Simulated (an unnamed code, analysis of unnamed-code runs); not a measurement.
## The antisite Mg_B in MgB2C2 (Pnnm) at charge −1

How does the lattice of MgB2C2 (Pnnm) respond to Mg_B at charge −1, and which states lie at the filling edge? The model is a cell of 60 host atoms with 1 B taken out and 1 Mg put in.

Calculated with the unnamed code; plane-wave PAW DFT, PBEsol; relaxation and single points of a defect supercell at fixed charge in a uniform background.

**1. The structure**

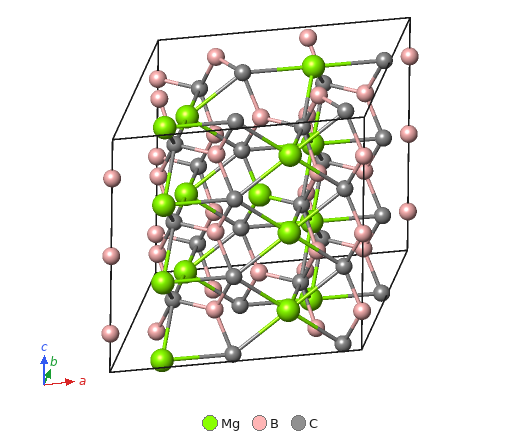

The cell as given, slightly off an axis (magnesium green, boron pink, carbon grey). Bonds to atoms that aren't drawn are left out. Some periodic images of atoms are drawn too.

The cell holds 60 atoms: 13 Mg, 23 B and 24 C. Its edges and angles: a = 8.528 Å, b = 8.528 Å, c = 8.298 Å, α = 90.0°, β = 90.0°, γ = 65.6°. It derives from MgB2C2 (space group Pnnm). Nearest the centre at fractional (0.307, 0.423, 0.500): Mg25 at 0.00 Å, C35 at 1.57 Å, C57 at 1.59 Å, C37 at 1.59 Å, Mg21 at 2.42 Å, Mg44 at 2.44 Å, Mg24 at 2.44 Å, B51 at 2.71 Å. The cell carries charge −1.

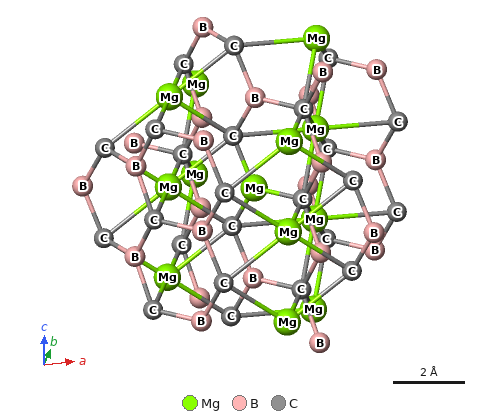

The atoms within 5 Å of the centre.

Screening for the image-charge correction: ε∞ = (10.49, 6.47, 9.36), ε0 = (15.97, 10.30, 13.23), from a response run on this crystal (DFPT, PBEsol) at that run's own cell.

The cell's shortest repeat is 8.3 Å.

The total moment is held at 2 μB.

**2. Geometry, PBEsol**

Each atom starts 0.05 Å or so off its site in a random direction: a symmetric start keeps its symmetry, and would miss off-centre moves and Jahn–Teller distortions. Forces are taken at the zone centre alone. The cell holds 1 electron more than the neutral one, with a uniform background that keeps it neutral on the whole. The moment is locked at 2 μB to get this spin state; other moments, where tried, are runs of their own.

qm1_M2.relax_smeared/input.yaml

```yaml
crystal:
  lattice:
    - [4.61713647, 7.17054466, 0.0]
    - [-4.61713647, 7.17054466, 0.0]
    - [0.0, 0.0, 8.29776874]
  atoms:
    - { symbol: Mg, position: [0.0, 0.5, 0.16666667] }
    - { symbol: Mg, position: [0.5, 0.0, 0.16666667] }
    - { symbol: Mg, position: [0.0, 0.0, 0.0] }
    - { symbol: Mg, position: [0.5, 0.5, 0.0] }
    - { symbol: B, position: [0.30686821, 0.42273103, 0.16666667] }
    - { symbol: B, position: [0.80686821, 0.92273103, 0.16666667] }
    - { symbol: B, position: [0.19313179, 0.07726897, 0.16666667] }
    - { symbol: B, position: [0.69313179, 0.57726897, 0.16666667] }
    - { symbol: B, position: [0.42273103, 0.80686821, 0.0] }
    - { symbol: B, position: [0.92273103, 0.30686821, 0.0] }
    - { symbol: B, position: [0.07726897, 0.69313179, 0.0] }
    - { symbol: B, position: [0.57726897, 0.19313179, 0.0] }
    - { symbol: C, position: [0.002565, 0.21825059, 0.16666667] }
    - { symbol: C, position: [0.502565, 0.71825059, 0.16666667] }
    - { symbol: C, position: [0.497435, 0.28174941, 0.16666667] }
    - { symbol: C, position: [0.997435, 0.78174941, 0.16666667] }
    - { symbol: C, position: [0.21825059, 0.502565, 0.0] }
    - { symbol: C, position: [0.71825059, 0.002565, 0.0] }
    - { symbol: C, position: [0.28174941, 0.997435, 0.0] }
    - { symbol: C, position: [0.78174941, 0.497435, 0.0] }
    - { symbol: Mg, position: [0.0, 0.5, 0.5] }
    - { symbol: Mg, position: [0.5, 0.0, 0.5] }
    - { symbol: Mg, position: [0.0, 0.0, 0.33333333] }
    - { symbol: Mg, position: [0.5, 0.5, 0.33333333] }
    - { symbol: Mg, position: [0.30686821, 0.42273103, 0.5] }
    - { symbol: B, position: [0.80686821, 0.92273103, 0.5] }
    - { symbol: B, position: [0.19313179, 0.07726897, 0.5] }
    - { symbol: B, position: [0.69313179, 0.57726897, 0.5] }
    - { symbol: B, position: [0.42273103, 0.80686821, 0.33333333] }
    - { symbol: B, position: [0.92273103, 0.30686821, 0.33333333] }
    - { symbol: B, position: [0.07726897, 0.69313179, 0.33333333] }
    - { symbol: B, position: [0.57726897, 0.19313179, 0.33333333] }
    - { symbol: C, position: [0.002565, 0.21825059, 0.5] }
    - { symbol: C, position: [0.502565, 0.71825059, 0.5] }
    - { symbol: C, position: [0.497435, 0.28174941, 0.5] }
    - { symbol: C, position: [0.997435, 0.78174941, 0.5] }
    - { symbol: C, position: [0.21825059, 0.502565, 0.33333333] }
    - { symbol: C, position: [0.71825059, 0.002565, 0.33333333] }
    - { symbol: C, position: [0.28174941, 0.997435, 0.33333333] }
    - { symbol: C, position: [0.78174941, 0.497435, 0.33333333] }
    - { symbol: Mg, position: [0.0, 0.5, 0.83333333] }
    - { symbol: Mg, position: [0.5, 0.0, 0.83333333] }
    - { symbol: Mg, position: [0.0, 0.0, 0.66666667] }
    - { symbol: Mg, position: [0.5, 0.5, 0.66666667] }
    - { symbol: B, position: [0.30686821, 0.42273103, 0.83333333] }
    - { symbol: B, position: [0.80686821, 0.92273103, 0.83333333] }
    - { symbol: B, position: [0.19313179, 0.07726897, 0.83333333] }
    - { symbol: B, position: [0.69313179, 0.57726897, 0.83333333] }
    - { symbol: B, position: [0.42273103, 0.80686821, 0.66666667] }
    - { symbol: B, position: [0.92273103, 0.30686821, 0.66666667] }
    - { symbol: B, position: [0.07726897, 0.69313179, 0.66666667] }
    - { symbol: B, position: [0.57726897, 0.19313179, 0.66666667] }
    - { symbol: C, position: [0.002565, 0.21825059, 0.83333333] }
    - { symbol: C, position: [0.502565, 0.71825059, 0.83333333] }
    - { symbol: C, position: [0.497435, 0.28174941, 0.83333333] }
    - { symbol: C, position: [0.997435, 0.78174941, 0.83333333] }
    - { symbol: C, position: [0.21825059, 0.502565, 0.66666667] }
    - { symbol: C, position: [0.71825059, 0.002565, 0.66666667] }
    - { symbol: C, position: [0.28174941, 0.997435, 0.66666667] }
    - { symbol: C, position: [0.78174941, 0.497435, 0.66666667] }
  host:
    repeats: [1, 1, 3]
    atoms:
      - { symbol: Mg, position: [0.0, 0.5, 0.5] }
      - { symbol: Mg, position: [0.5, 0.0, 0.5] }
      # ... 18 more atoms of the perfect host
total_charge: -1
basis:
  ecutwfc: 420
  xc_grid: 2
hamiltonian:
  xc: pbesol
  pseudopotentials: { kind: paw, paw: { folder: soft_1 }, xc_functional: pbe }
kpoints:
  mp_grid: { grid: [1, 1, 1] }
magnetization:
  spin_polarized: true
  initial_magnetization: 2
  spin_locking: { lock_magnetization: hard }
scf:
  occupations: { method: fermi_dirac, width: 0.01 }
  max_iter: 60
output:
  forces: true
  charged_corrections:
    epsilon: [10.49, 6.47, 9.36]
    static_epsilon: [15.97, 10.3, 13.23]
    defect_position: [0.306868, 0.422731, 0.5]
relax:
  f_tol: 0.01
  max_steps: 80
  random_displacement: { amplitude: 0.05, seed: 6220 }
checkpoint:
  write: "../qm1_M2.relax_smeared.run"
  compress: false
  write_wavefunctions: true
  write_every: 100000
```

Command:

```sh
$ dft run input.yaml --threads 4 --pin off --max-ram 7536MiB --backend cpu --events-out ev --progress --plain --runs-dir out
```

Numbers of over 12 decimals in the logs are rounded to 6 here.

The program printed:

```text
[... repeated set-up lines and file paths are left out, and long positions are rounded to six places ...]
Engine: dft, aarch64-unknown-linux-gnu
Pseudopotentials: kind: paw
Pseudopotential: Mg, paw, valence charge 10, recommended cutoff 420 eV (normal), soft_1/Mg.paw
Pseudopotential: B, paw, valence charge 3, recommended cutoff 420 eV (normal), soft_1/B.paw
Pseudopotential: C, paw, valence charge 4, recommended cutoff 420 eV (normal), soft_1/C.paw
Functional definition: PBEsol
  exchange = pbesol_x
  correlation = pbesol_c
Crystal: 60 atoms, lattice volume = 549.435 Å³
Basis set: ecut = 420 eV, 10723 PW (Γ), exchange–correlation on 120×120×120 points (8 copies of the dense FFT grid, shifted against one another)
Bands: 209, of which v1, the nominal top of the filled ones, is band 148 counted from 1 (147 counted from 0)
Symmetry: 1 space group operations
k-points: 1
Non-local potential: Mg, projectors of the file, l = 0: 3, l = 1: 2, l = 2: 1
Non-local potential: B, projectors of the file, l = 0: 2, l = 1: 2, l = 2: 1
Non-local potential: C, projectors of the file, l = 0: 2, l = 1: 2, l = 2: 1
PAW form: soft (Blöchl's): semilocal exchange-correlation on the pseudo side does not see the compensation charge
PAW frozen core: Mg, regenerated for the run's functional, and the local potential with it (the file was generated under x = pbe(κ = 0.804, μ = 0.219515), c = pbe(β = 0.066725))
PAW frozen core: B, regenerated for the run's functional, and the local potential with it (the file was generated under x = pbe(κ = 0.804, μ = 0.219515), c = pbe(β = 0.066725))
PAW frozen core: C, regenerated for the run's functional, and the local potential with it (the file was generated under x = pbe(κ = 0.804, μ = 0.219515), c = pbe(β = 0.066725))
PAW one-centre angular grid: Mg, 110 points (default); XC on 64 Gauss nodes
PAW one-centre angular grid: B, 110 points (default); XC on 64 Gauss nodes
PAW one-centre angular grid: C, 110 points (default); XC on 64 Gauss nodes
Initial density: superposition of atomic densities (chi_scale 0.1, normalization cell, long waves kept (reshape's long-wave potential 0.21 eV rms))
Starting moments: Σ|m| = 2 μB on 60 of 60 sites
Initial wavefunctions: pseudopotential atomic-orbital guess
Functional: x = pbesol(κ = 0.804, μ = 0.123457), c = pbesol(β = 0.046)
SCF iter   1: F=—  HF=-34304.859888 eV  |F-HF|=—  |Δ(HF+E_count)|=         —  Δρ=5.80e-2 (↑5.65e-2 ↓5.80e-2)  dr2=9.82e1  dr2_m=7.74e-2  M=2.000 μB ∫|m|=2.002 μB  β_m=0.30  ethr=3.10e-3  ⟨swp⟩=6.0  Hψ=1854  notcnv=0  defer=36
preconditioner: auto → Resta (q_TF=auto, 2.461 Å⁻¹)  ε∞=3.9  [insulator: Δε(μ)=0.059 eV  Ē_g=13.002 eV  σ=0.010 eV  W_gap=0.90  n_scr=148 (ndim 8)  ℏωp=22.0 eV  f_vac=0.000  D(μ)=9.88/eV (n_scr^D=66)  ε∞_Penn≈3.9]
spin=Collinear: Resta preconditioning applied to the charge; magnetization (m = ρ↑ − ρ↓) channel mixes plain (no charge-response kernel on spin).
SCF iter   2: F=—  HF=-34285.756760 eV  |F-HF|=—  |Δ(HF+E_count)|=    1.91e1  Δρ=3.52e-2 (↑3.52e-2 ↓3.48e-2)  dr2=3.55e1  dr2_m=5.07e-2  M=2.000 μB ∫|m|=2.012 μB  β_m=0.51  ethr=3.10e-3  ⟨swp⟩=2.5  Hψ=677  notcnv=0  defer=110
SCF iter   3: F=—  HF=-34274.785065 eV  |F-HF|=—  |Δ(HF+E_count)|=    1.10e1  Δρ=1.46e-2 (↑9.30e-3 ↓1.46e-2)  dr2=3.77e0  dr2_m=1.54e-1  M=2.000 μB ∫|m|=2.095 μB  β_m=0.61  ethr=3.10e-3  ⟨swp⟩=3.5  Hψ=523  notcnv=0  defer=110
SCF iter   4: F=—  HF=-34274.095982 eV  |F-HF|=—  |Δ(HF+E_count)|=   6.89e-1  Δρ=9.47e-3 (↑4.86e-3 ↓9.47e-3)  dr2=2.13e0  dr2_m=4.91e-2  M=2.000 μB ∫|m|=2.079 μB  β_m=0.55  ethr=1.27e-3  ⟨swp⟩=3.5  Hψ=630  notcnv=0  defer=108
SCF iter   5: F=—  HF=-34273.922372 eV  |F-HF|=—  |Δ(HF+E_count)|=   1.74e-1  Δρ=5.67e-3 (↑1.70e-3 ↓5.67e-3)  dr2=3.66e-1  dr2_m=4.05e-2  M=2.000 μB ∫|m|=2.141 μB  β_m=0.55  ethr=7.21e-4  ⟨swp⟩=3.0  Hψ=426  notcnv=0  defer=108
SCF iter   6: F=—  HF=-34273.897580 eV  |F-HF|=—  |Δ(HF+E_count)|=   2.48e-2  Δρ=3.53e-3 (↑9.60e-4 ↓3.53e-3)  dr2=1.25e-1  dr2_m=1.76e-2  M=2.000 μB ∫|m|=2.150 μB  β_m=0.78  ethr=1.24e-4  ⟨swp⟩=2.0  Hψ=495  notcnv=0  defer=108
SCF iter   7: F=—  HF=-34273.896264 eV  |F-HF|=—  |Δ(HF+E_count)|=   1.32e-3  Δρ=1.67e-3 (↑4.92e-4 ↓1.67e-3)  dr2=3.69e-2  dr2_m=3.23e-3  M=2.000 μB ∫|m|=2.167 μB  β_m=0.67  ethr=4.23e-5  ⟨swp⟩=3.5  Hψ=458  notcnv=0  defer=108
SCF iter   8: F=—  HF=-34273.894147 eV  |F-HF|=—  |Δ(HF+E_count)|=   2.12e-3  Δρ=7.82e-4 (↑2.18e-4 ↓7.82e-4)  dr2=6.78e-3  dr2_m=7.19e-4  M=2.000 μB ∫|m|=2.158 μB  β_m=0.58  ethr=1.24e-5  ⟨swp⟩=2.5  Hψ=493  notcnv=0  defer=108
SCF iter   9: F=—  HF=-34273.893744 eV  |F-HF|=—  |Δ(HF+E_count)|=   4.03e-4  Δρ=2.51e-4 (↑1.31e-4 ↓2.51e-4)  dr2=5.27e-4  dr2_m=1.22e-4  M=2.000 μB ∫|m|=2.163 μB  β_m=0.76  ethr=2.29e-6  ⟨swp⟩=2.0  Hψ=409  notcnv=0  defer=108
SCF iter  10: F=—  HF=-34273.894017 eV  |F-HF|=—  |Δ(HF+E_count)|=   2.73e-4  Δρ=1.01e-4 (↑2.93e-5 ↓1.01e-4)  dr2=9.72e-5  dr2_m=1.45e-5  M=2.000 μB ∫|m|=2.163 μB  β_m=0.73  ethr=1.78e-7  ⟨swp⟩=2.0  Hψ=543  notcnv=0  defer=108
SCF iter  11: F=—  HF=-34273.894016 eV  |F-HF|=—  |Δ(HF+E_count)|=   1.45e-6  Δρ=2.45e-5 (↑1.59e-5 ↓2.45e-5)  dr2=5.51e-6  dr2_m=1.37e-6  M=2.000 μB ∫|m|=2.163 μB  β_m=0.76  ethr=3.28e-8  ⟨swp⟩=2.0  Hψ=488  notcnv=0  defer=108
SCF iter  12: F=—  HF=-34273.894016 eV  |F-HF|=—  |Δ(HF+E_count)|=   6.72e-7  Δρ=1.06e-5 (↑4.46e-6 ↓1.06e-5)  dr2=8.12e-7  dr2_m=2.14e-7  M=2.000 μB ∫|m|=2.163 μB  β_m=0.82  ethr=8.45e-10  ⟨swp⟩=4.0  Hψ=1117  notcnv=0
SCF iter  13: F=—  HF=-34273.894017 eV  |F-HF|=—  |Δ(HF+E_count)|=   1.35e-7  Δρ=4.52e-6 (↑1.31e-6 ↓4.52e-6)  dr2=1.71e-7  dr2_m=3.03e-8  M=2.000 μB ∫|m|=2.163 μB  β_m=0.85  ethr=2.74e-10  ⟨swp⟩=3.0  Hψ=854  notcnv=0
SCF iter  14: F=-34273.894017 eV  HF=-34273.894017 eV  |F-HF|=7.71e-9  |Δ(HF+E_count)|=  1.82e-10  Δρ=9.03e-7 (↑4.94e-7 ↓9.03e-7)  dr2=1.16e-8  dr2_m=1.24e-9  M=2.000 μB ∫|m|=2.163 μB  ethr=5.78e-11  ⟨swp⟩=2.5  Hψ=699  notcnv=0
SCF 1 converged in 14 iterations: F = -34273.894017 eV  dr2 = 1.16e-8
  greatest PAW one-centre occupation: 1.005 electrons in one spin orbital (limit 2), on the Mg atom at site 24 (counted from 0), in its partial waves of l = 1
relax step   1: F+E_penalty+E_count = -34273.89401655 eV  Δ(F+E_penalty+E_count) = +0.000e0 eV  max|allowed force component| = 1.371e1 eV/Å  Δτ_max = 0.0000 Å  (14 SCF iters, dr2 threshold 2.50e-6 eV, accepted)
[... the SCF cycles and remarks between the steps are left out from here to the last step ...]
relax step   2: F+E_penalty+E_count = -34280.00928590 eV  Δ(F+E_penalty+E_count) = -6.115e0 eV  max|allowed force component| = 6.341e0 eV/Å  Δτ_max = 0.1843 Å  (7 SCF iters, dr2 threshold 1.00e-4 eV, accepted)
relax step   3: F+E_penalty+E_count = -34282.80268382 eV  Δ(F+E_penalty+E_count) = -2.793e0 eV  max|allowed force component| = 2.069e0 eV/Å  Δτ_max = 0.1948 Å  (6 SCF iters, dr2 threshold 1.00e-4 eV, accepted)
relax step   4: F+E_penalty+E_count = -34283.54904566 eV  Δ(F+E_penalty+E_count) = -7.464e-1 eV  max|allowed force component| = 1.484e0 eV/Å  Δτ_max = 0.1963 Å  (5 SCF iters, dr2 threshold 1.00e-4 eV, accepted)
relax step   5: F+E_penalty+E_count = -34284.01602002 eV  Δ(F+E_penalty+E_count) = -4.670e-1 eV  max|allowed force component| = 1.171e0 eV/Å  Δτ_max = 0.2000 Å  (5 SCF iters, dr2 threshold 1.00e-4 eV, accepted)
relax step   6: F+E_penalty+E_count = -34284.40321899 eV  Δ(F+E_penalty+E_count) = -3.872e-1 eV  max|allowed force component| = 6.173e-1 eV/Å  Δτ_max = 0.1947 Å  (6 SCF iters, dr2 threshold 1.00e-4 eV, accepted)
relax step   7: F+E_penalty+E_count = -34284.65073751 eV  Δ(F+E_penalty+E_count) = -2.475e-1 eV  max|allowed force component| = 2.291e-1 eV/Å  Δτ_max = 0.2000 Å  (6 SCF iters, dr2 threshold 1.00e-4 eV, accepted)
relax step   8: F+E_penalty+E_count = -34284.55583621 eV  Δ(F+E_penalty+E_count) = +9.490e-2 eV  max|allowed force component| = 6.183e-1 eV/Å  Δτ_max = 0.1065 Å  (7 SCF iters, dr2 threshold 7.23e-6 eV, rejected (line search))
relax step   9: F+E_penalty+E_count = -34284.68654145 eV  Δ(F+E_penalty+E_count) = -3.580e-2 eV  max|allowed force component| = 4.830e-2 eV/Å  Δτ_max = 0.0532 Å  (8 SCF iters, accepted)
relax step  10: F+E_penalty+E_count = -34284.68876201 eV  Δ(F+E_penalty+E_count) = -2.221e-3 eV  max|allowed force component| = 1.333e-2 eV/Å  Δτ_max = 0.0169 Å  (6 SCF iters, dr2 threshold 1.46e-7 eV, accepted)
SCF iter   1: F=—  HF=-34284.688735 eV  |F-HF|=—  |Δ(HF+E_count)|=         —  Δρ=1.21e-4 (↑1.15e-4 ↓1.21e-4)  dr2=2.24e-4  dr2_m=1.40e-6  M=2.000 μB ∫|m|=2.236 μB  β_m=0.30  ethr=9.23e-7  ⟨swp⟩=4.0  Hψ=889  notcnv=0  defer=109
SCF iter   2: F=—  HF=-34284.688718 eV  |F-HF|=—  |Δ(HF+E_count)|=   1.65e-5  Δρ=8.51e-5 (↑8.09e-5 ↓8.51e-5)  dr2=1.03e-4  dr2_m=7.31e-7  M=2.000 μB ∫|m|=2.236 μB  β_m=0.62  ethr=7.58e-8  ⟨swp⟩=1.0  Hψ=482  notcnv=0  defer=109
SCF iter   3: F=—  HF=-34284.688672 eV  |F-HF|=—  |Δ(HF+E_count)|=   4.65e-5  Δρ=9.52e-6 (↑9.14e-6 ↓9.52e-6)  dr2=1.19e-6  dr2_m=1.07e-8  M=2.000 μB ∫|m|=2.236 μB  β_m=0.66  ethr=3.48e-8  ⟨swp⟩=2.0  Hψ=483  notcnv=0  defer=109
SCF iter   4: F=—  HF=-34284.688882 eV  |F-HF|=—  |Δ(HF+E_count)|=   2.10e-4  Δρ=3.00e-6 (↑2.84e-6 ↓3.00e-6)  dr2=1.43e-7  dr2_m=1.34e-9  M=2.000 μB ∫|m|=2.236 μB  β_m=0.78  ethr=3.38e-11  ⟨swp⟩=4.0  Hψ=1224  notcnv=0
SCF iter   5: F=-34284.688882 eV  HF=-34284.688882 eV  |F-HF|=1.34e-8  |Δ(HF+E_count)|=   1.26e-8  Δρ=8.67e-7 (↑7.81e-7 ↓8.67e-7)  dr2=2.28e-8  dr2_m=1.61e-10  M=2.000 μB ∫|m|=2.236 μB  ethr=3.38e-11  ⟨swp⟩=3.5  Hψ=995  notcnv=0
SCF 11 converged in 5 iterations: F = -34284.688882 eV  dr2 = 2.28e-8
relax step  11: F+E_penalty+E_count = -34284.68888150 eV  Δ(F+E_penalty+E_count) = -1.195e-4 eV  max|allowed force component| = 5.259e-3 eV/Å  Δτ_max = 0.0030 Å  (5 SCF iters, accepted)
NSCF: frozen V_eff on 1 k-points
the band table was solved once a step of the walk had ended and its energy, with any forces and stress, was formed, with the checks that follow a solve (1834 applications of the Hamiltonian). They found nothing against the state; [...]
SCF converged after 5 iterations
Magnetization: 2.0000 μB (149.0000 up, 147.0000 down)
Absolute magnetization: 2.2348 μB (∫|ρ↑−ρ↓|, with the PAW one-centre terms)
Spin contamination: 0.0053 ħ² per cell (⟨S²⟩ above its minimum at these occupations)
Per-site moments (μB) at R_I (Å): [(0.00287701, 0.912214), (0.00207194, 0.953812), (0.000835026, 0.950207), [... 57 left out ...]
Free energy (F): -34284.688882 eV
Harris-Foulkes:  -34284.688882 eV  (|F-HF|=1.34e-8)
Internal energy: -34284.688260 eV  (E = F + TS)
E sigma→0 (E₀):  -34284.688571 eV
Entropy (-TS):   -0.000622 eV (-0.010 meV/atom)
Fermi energy:    9.371865 (↑ 9.510049, ↓ 8.899995) eV
--- Per-component energies (eV) ---
  E_band       = -3917.049719
  E_kinetic    = 4200.350974
  E_local      = -24769.400119  (includes V_loc(G=0)·N_el)
  E_nonlocal   = 3285.773390
  E_hartree    = 8449.608081
  E_xc         = -2243.666777
  E_vxc        = -2756.371777  (∫ρ·V_xc dr)
  E_paw        = -7789.627760  (= ΣΔE_a)
  E_vpaw       = -776.615843  (= ΣTr[D̂ρ^β])
  E_aug_tail   = -0.001203  (compensation charges beyond the density's cutoff)
  E_ewald      = -15419.334818
  E_core_change = 1.609973  (= ΣΔE_core)
  E_smearing   = -0.000622  (= −TS)
  E_closure    = 0.000000  (closes the sum)
  E_deformation_potential = -16.776560  (in the stress; not in F)
  Σ components = -34284.688882   (vs F -34284.688882, Δ=0.00e0)
--- Forces (eV/Å), atoms counted from 1 ---
  atom   1  Mg    -0.00111661    -0.00026159    -0.00206689
  atom   2  Mg     0.00022013     0.00195875    -0.00080809
  [... 18 atoms left out ...]
  atom  21  Mg     0.00046900    -0.00054838    -0.00056580
  [... 2 atoms left out ...]
  atom  24  Mg    -0.00178484     0.00001311    -0.00112192
  atom  25  Mg     0.00054744     0.00071729     0.00011003
  [... 5 atoms left out ...]
  atom  31  B     -0.00132612     0.00291859    -0.00051752
  atom  32  B      0.00250803     0.00316609    -0.00109169
  [... 2 atoms left out ...]
  atom  35  C      0.00451454    -0.00227258     0.00054348
  [... 1 atom left out ...]
  atom  37  C      0.00411941    -0.00198315     0.00525849
  [... 6 atoms left out ...]
  atom  44  Mg    -0.00044198    -0.00048694     0.00120430
  [... 6 atoms left out ...]
  atom  51  B     -0.00291453     0.00480034     0.00008575
  [... 5 atoms left out ...]
  atom  57  C      0.00496240    -0.00171792    -0.00445873
  [... 3 atoms left out ...]
  max |Σ_I F_I| component: 4.39e-5 eV/Å
--- Charged-cell corrections in eV (Makov–Payne, q = -1.000 e, ε = [15.970, 10.300, 13.230]) ---
  F (periodic)     = -34284.688882  (uncorrected; the corrections below are reported, never added to it)
  E_corr1          = +0.193788  (monopole, q²α_M/2ε̄L, of the cell on which ε is isotropic)
  F Makov-Payne    = -34284.495093  (F + E_corr1; no measured alignment; for a localised charge, not one spread in a band: unchecked)
  no potential alignment in this run, which stands beside a crystal: run the host's input off dft write-host-input, and read the two finished runs by dft place-levels (neither reads a slab, a wire or a sheet, whose cell leaves a vacuum)
--- Band table (eV) ---
  k-point 0 ↑: bands = ["-66.8407", "-66.7171", "-66.7135", "-66.6496", [... 201 left out ...] "17.1123", "17.1196", "17.1956", "17.3443"]
  k-point 0 ↓: bands = ["-66.8409", "-66.7168", "-66.7132", "-66.6492", [... 201 left out ...] "17.1468", "17.1820", "17.2240", "17.3847"]
--- Relaxed structure (11 steps of the walk, 10 accepted, 0 SCFs on fresh bases) ---
  F+E_penalty+E_count = -34284.68888150 eV   max|allowed force component| = 5.259e-3 eV/Å
  atoms:
    - { symbol: Mg, position: [-0.012473, 0.513298, 0.166511] }
    - { symbol: Mg, position: [0.503875, -0.000267, 0.169800] }
    [... 18 atoms left out ...]
    - { symbol: Mg, position: [-0.030950, 0.542376, 0.500725] }
    [... 2 atoms left out ...]
    - { symbol: Mg, position: [0.474344, 0.504385, 0.339385] }
    - { symbol: Mg, position: [0.292920, 0.304818, 0.500686] }
    [... 5 atoms left out ...]
    - { symbol: B, position: [0.089241, 0.694868, 0.331504] }
    - { symbol: B, position: [0.594596, 0.190659, 0.335759] }
    [... 2 atoms left out ...]
    - { symbol: C, position: [0.549229, 0.281121, 0.500693] }
    [... 1 atom left out ...]
    - { symbol: C, position: [0.204142, 0.502100, 0.319638] }
    [... 6 atoms left out ...]
    - { symbol: Mg, position: [0.474206, 0.504493, 0.661913] }
    [... 6 atoms left out ...]
    - { symbol: B, position: [0.089301, 0.694904, 0.669859] }
    [... 5 atoms left out ...]
    - { symbol: C, position: [0.204135, 0.502071, 0.681744] }
    [... 3 atoms left out ...]
```

The job ended after 49 s (4 threads of Arm Neoverse V2, shared host; peak memory 0.97 GiB).

(Continued in part 2 of 2.)

[Logs are printed without paths, hosts, clocks, repeated set-up lines and the standing remarks that a program may print on its own settings, such as how far it seeks lower states.]

[Hosts, paths, dates, database ids (printed as entryN), source tags and the programs' standing remarks are cut or masked in the printed files.]

[A defect's name tells the site on which it was built; relaxed atoms can leave that site.]

[For some hosts the program warned that the k-mesh of the response run may be too coarse for force constants and the static dielectric constant; such warnings are not shown here.]
